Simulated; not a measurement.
# Structure of NiF₃

NiF₃ in the trigonal space group R3̄, with a = 4.772 Å and c = 12.939 Å. This is the relaxed structure, by r²SCAN.

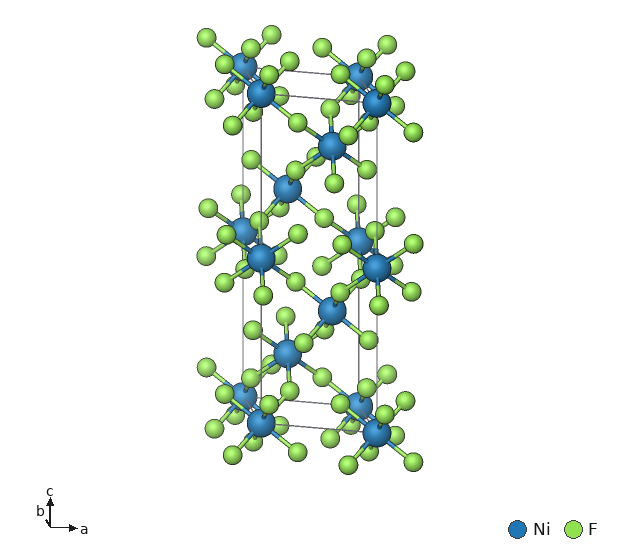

Thin lines mark the conventional cell. Atoms beyond the cell are drawn where they complete the neighbours of those inside.

Each Ni has six F neighbours, 1.80–1.93 Å away, at the corners of a regular octahedron. The NiF₆ octahedra share corners with one another. Each F is bound to two Ni. The bonds link all atoms into one three-dimensional net.

The conventional cell holds 6 formula units in 255.2 Å³, which makes a density of 4.52 g/cm³. The structure is taken as given: this run doesn't tell whether it is the form that the compound takes at room conditions.

The run (cell relaxation, r2SCAN, spin-polarised, NiF3, 8 atoms, k-mesh 10×10×10, cutoff 500 eV) took 16 min on 4 threads of Arm Neoverse N1, shared host.
